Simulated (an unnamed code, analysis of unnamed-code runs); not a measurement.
# A hop of Cs in Cs2S (Pnma), charge −1, part 4 of 4

Aim: the barrier of one jump in Cs2S (Pnma) at charge −1: V_Cs hop (3.9 Å). The model is a cell of 48 host atoms with 1 Cs taken out; Cs is the atom that moves.

unnamed code; plane-wave PAW DFT, PBEsol; nudged elastic band between two relaxed defect structures at fixed charge in a uniform background.

So far, barrier forward (eV): step 4 (nudged elastic band, charge −1) 0.368.

### Step 5. Single point at the top of the path, PBEsol

A single point at the top of the band gives the levels near the gap and the populations there.

This step: plane-wave PAW DFT, PBEsol; single point of a defect supercell on a structure of the PBEsol path.

Input file qm1.top.probe/input.yaml:

```yaml
crystal:
  lattice:
    - [-8.50491852, 5.28657313, 10.28257706]
    - [8.50491852, -5.28657313, 10.28257706]
    - [8.50491852, 5.28657313, -10.28257706]
  atoms:
    - { symbol: Cs, position: [0.01137909, 0.40456187, 0.07839772] }
    - { symbol: Cs, position: [0.08075217, 0.88958222, 0.63777478] }
[... 1 atom line left out ...]
    - { symbol: Cs, position: [0.52868639, 0.89755458, 0.09958357] }
[... 1 atom line left out ...]
    - { symbol: Cs, position: [0.47182206, 0.60333651, 0.39919759] }
[... 3 atom lines left out ...]
    - { symbol: Cs, position: [0.4650627, 0.56681915, 0.88081185] }
[... 5 atom lines left out ...]
    - { symbol: Cs, position: [0.53765498, 0.93040496, 0.62429412] }
[... 9 atom lines left out ...]
    - { symbol: Cs, position: [0.15259396, 0.70945933, 0.28764805] }
[... 2 atom lines left out ...]
    - { symbol: Cs, position: [0.49960025, 0.74639722, 0.75212268] }
[... 1 atom line left out ...]
    - { symbol: Cs, position: [0.84508648, 0.79094583, 0.21026519] }
[... 1 atom line left out ...]
    - { symbol: S, position: [0.20464867, 0.92045792, 0.5165214] }
[... 1 atom line left out ...]
    - { symbol: S, position: [0.71013068, 0.96087659, 0.04960677] }
[... 1 atom line left out ...]
    - { symbol: S, position: [0.28833243, 0.53873921, 0.44541475] }
[... 1 atom line left out ...]
    - { symbol: S, position: [0.78971011, 0.57954838, 0.97867341] }
[... 5 atom lines left out ...]
    - { symbol: S, position: [0.19923318, 0.6854688, 0.76288801] }
[... 1 atom line left out ...]
    - { symbol: S, position: [0.68200767, 0.67354041, 0.24927986] }
total_charge: -1
basis:
  ecutwfc: 420
  xc_grid: 2
hamiltonian:
  xc: pbesol
kpoints:
  mp_grid: { grid: [1, 1, 1] }
scf:
  occupations: { method: fixed }
  max_iter: 60
output:
  forces: true
  eigenvalues: true
  eigenstates: { localisation: true }
  populations: true
  write_density: true
  write_potential: true
  volumetric_format: npy
  elf: true
checkpoint:
  write: "../qm1.top.probe.run"
  compress: false
  write_wavefunctions: false
  write_every: 100000
```

The run is started by

```bash
> dft run input.yaml --threads 4 --pin off --max-ram 7536MiB --backend cpu --events-out ev --progress --plain --runs-dir out
```

Numbers of over 12 decimals in the logs are rounded to 6 here.

The program printed:

```text
[...]
Crystal: 47 atoms, lattice volume = 1849.296 Å³
Basis set: ecut = 420 eV, 36123 PW (Γ), exchange–correlation on 192×192×192 points (8 copies of the dense FFT grid, shifted against one another)
Bands: 235, of which v1, the nominal top of the filled ones, is band 188 counted from 1 (187 counted from 0)
Symmetry: 1 space group operations
[...]
k-points: 1
[...]
SCF iter   1: F=—  HF=-187360.866613 eV  |F-HF|=—  |Δ(HF+E_count)|=         —  Δρ=3.54e-3  dr2=4.90e-1  ethr=1.77e-3  ⟨swp⟩=6.0  Hψ=874  notcnv=0  defer=45
[...]
SCF iter   8: F=-187360.767807 eV  HF=-187360.767807 eV  |F-HF|=9.55e-9  |Δ(HF+E_count)|=   1.94e-7  Δρ=7.59e-7  dr2=2.22e-8  ethr=2.66e-11  ⟨swp⟩=26.0  Hψ=2591  notcnv=0
SCF 1 converged in 8 iterations: F = -187360.767807 eV  dr2 = 2.22e-8
[...]
SCF converged after 8 iterations
Free energy (F): -187360.767807 eV
[...]
[... 1 atom left out ...]
  atom  33  S      0.00038915     0.00238166     0.00158557
  [... 1 atom left out ...]
  atom  35  S      0.00081756     0.00247892     0.00258537
  [... 1 atom left out ...]
  atom  37  S      0.00010095    -0.00051451    -0.00421930
  [... 1 atom left out ...]
  atom  39  S     -0.00399234     0.00017779    -0.00062506
  [... 8 atoms left out ...]
  max |Σ_I F_I| component: 1.23e-6 eV/Å
--- Band table (eV) ---
[...]
--- Löwdin populations: 47 sites ---
  site symbol       q [e]
     0     Cs      8.2352
     1     Cs      8.2396
  [... 1 atom left out ...]
     3     Cs      8.2424
  [... 5 atoms left out ...]
     9     Cs      8.2343
  [... 5 atoms left out ...]
    15     Cs      8.2364
  [... 9 atoms left out ...]
    25     Cs      8.2419
  [... 2 atoms left out ...]
    28     Cs      8.2375
  [... 1 atom left out ...]
    30     Cs      8.2413
  [... 1 atom left out ...]
    32      S      7.2399
  [... 1 atom left out ...]
    34      S      7.2639
  [... 1 atom left out ...]
    36      S      7.2641
  [... 1 atom left out ...]
    38      S      7.2392
  [... 8 atoms left out ...]
  spilling = 0.012360 (of n_electrons = 376.000000)
[key lines of the parts left out:]
Fermi energy:    5.040359 eV
```

Wall time 16 s (4 threads of Arm Neoverse V2, shared host); peak memory 1.8 GiB.

Numbers from this step:

| Item | Value |
| --- | --- |
| free energy | -187360.7678 eV |

States next to the filling edge at the first k-point, on the run's own zero (eigenstates.tsv). The participation number counts the atoms that a state is spread over, of 47; bands count from 0.

```
spin  band  energy (eV)  occupation  participation  largest share on  share
both   182        4.903        2.00           12.6               S32   0.15
both   183        4.913        2.00           17.9               S32   0.09
both   184        4.921        2.00           16.5               S42   0.12
both   185        4.939        2.00           12.5               S38   0.16
both   186        4.985        2.00           17.1               S42   0.10
both   187        5.040        2.00            4.3               S35   0.35
both   188        7.189        0.00           42.1              Cs29   0.05
both   189        7.720        0.00           41.0              Cs13   0.04
both   190        8.143        0.00           32.4              Cs29   0.06
both   191        8.206        0.00           18.2              Cs29   0.17
both   192        8.251        0.00           35.1              Cs13   0.05
```

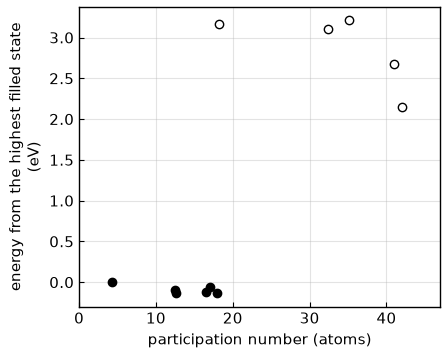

States next to the filling edge at the first k-point: energy against spread. Filled marks are occupied, open marks empty.

Under PBEsol at the zone centre alone, the highest filled state is spread over 4 of 47 atoms, and the lowest empty one, 2.15 eV above it, is spread over 42 of 47 atoms.

Valence electrons by atom (Löwdin), nearest atoms first, with the excess over far atoms of the same element, which can also hold differences between inequivalent host sites (the log counts sites from 0):

```
atom  distance from the centre (Å)  electrons  excess
Cs29                          0.07      8.238  -0.002
 S35                          3.26      7.264   0.020
 S37                          3.28      7.264   0.020
Cs16                          3.81      8.236  -0.003
Cs10                          3.88      8.234  -0.005
 S39                          4.29      7.239  -0.005
Cs31                          4.32      8.241   0.002
 S33                          4.34      7.240  -0.004
```

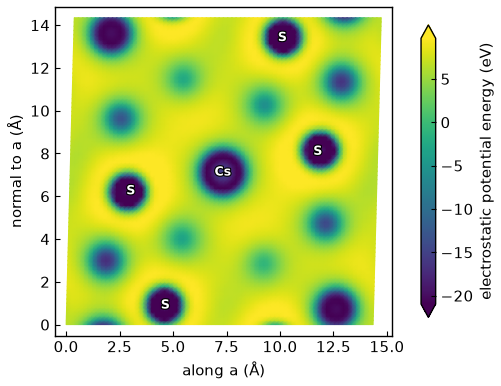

Electrostatic potential energy in the ab plane at fractional z = 0.750, through the centre, with atoms of Cs and S within 0.45 Å of it. With pseudopotentials it is smooth inside the atoms' cores, unlike the true potential.

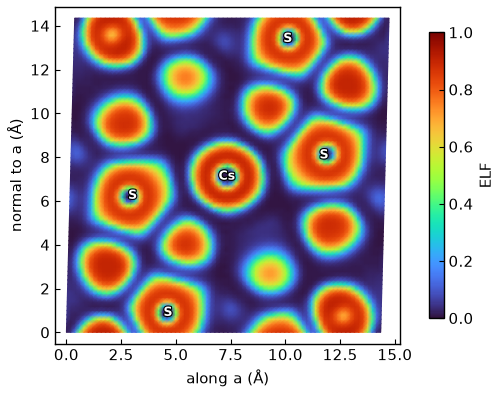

ELF in the ab plane at fractional z = 0.750, through the centre, with atoms of Cs and S within 0.45 Å of it. It is the smooth field of the valence electrons, not physical close to the nuclei.

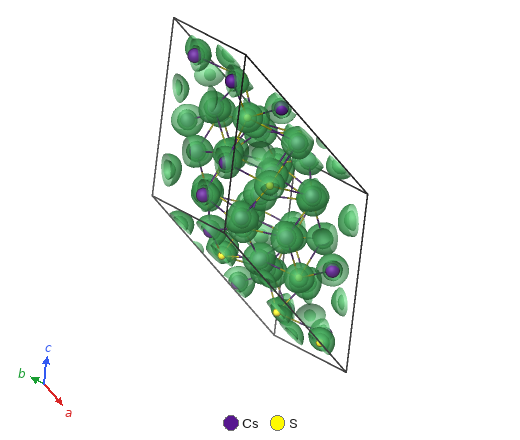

Surface of ELF = 0.83.

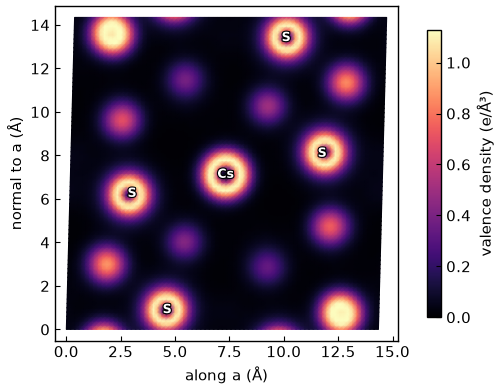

Valence density in the ab plane at fractional z = 0.750, through the centre, with atoms of Cs and S within 0.45 Å of it. It is the smooth field of the valence electrons, not physical close to the nuclei.

The distance between the highest filled and the lowest empty level goes from 2.22 eV at the start to 2.15 eV at the top.

### Step 6. Results

```
barrier forward                         : 0.37 eV
barrier backward                        : 0.37 eV
end less start                          : 0.00 eV
hop length                              : 3.45 Å
band iterations, as the log counts them : 9
```

In words: The top of the band lies 0.37 eV above the start and 0.37 eV above the end, which are alike in energy and neighbours. With an assumed prefactor of 1e13 per second it gives one hop a second along this one path at about 140 K; whether such hops link up through the crystal wasn't checked. The order of the top as a saddle was not checked for all atoms, so a bent path could be lower. No image-charge correction is applied; it largely cancels along a path if the charge stays localised alike. Keep in mind: sampling at the zone centre alone can move energies of charged and open-shell states by tenths of an eV or more in cells of this size; spin–orbit coupling, which can matter with heavy atoms, is left out.

[Logs are printed without paths, hosts, clocks, repeated set-up lines and the standing remarks that a program may print on its own settings, such as how far it seeks lower states.]

[Hosts, paths, dates, database ids (printed as entryN), source tags and the programs' standing remarks are cut or masked in the printed files.]
